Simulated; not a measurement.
Consider MoS2.

```
Mo S
1.0
     3.12163    0.00000    0.00000
    -1.56081    2.70341    0.00000
     0.00000    0.00000   32.68355
Mo S
4 8
Direct
  0.33333 0.66667 0.09241
  0.33333 0.66667 0.72304
  0.66667 0.33333 0.27696
  0.66667 0.33333 0.90759
  0.66667 0.33333 0.04484
  0.66667 0.33333 0.67557
  0.33333 0.66667 0.22938
  0.33333 0.66667 0.86003
  0.66667 0.33333 0.13997
  0.66667 0.33333 0.77062
  0.33333 0.66667 0.32443
  0.33333 0.66667 0.95516
```

Space group P-3m1; a structure from a database of computed crystals, not necessarily the ambient phase.

The calculation used an electronic-structure code, Kohn-Sham DFT of a periodic cell, LDA, built-in PAW.

What can the converged valence pseudo-density and electron localisation function tell about the bonding?

Mo–S (2.38 Å): the density is about 0.64 e/Å³ at the midpoint; the ELF peaks at about 0.85 in the valence shell of S, 0.8 Å from its nucleus, and is about 0.45 at the midpoint.

Metal or insulator at this level of theory?

It is gapped, with a Kohn–Sham gap of 1.00 eV on the k-point mesh (the band edges may lie off the mesh, which would make the gap smaller).

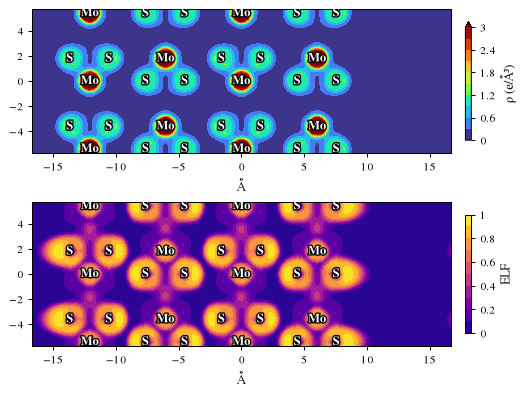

Computed valence pseudo-density and electron localisation function on the (110) plane of the conventional cell, in this order. 

In a PAW calculation such maps are meaningful between the atoms, not at the nuclei.

Timing: the LDA cell relaxation behind this (12 atoms in its input) took 18 s of wall time on 4 threads of Arm Neoverse V2, with a peak memory of 0.78 GiB. The command was `dft run input.yaml --threads 4 --pin off --max-ram 11264MiB --backend cpu --events-out ev --progress --plain --runs-dir out`. The host was shared, so the time is rough. The program was a development build.
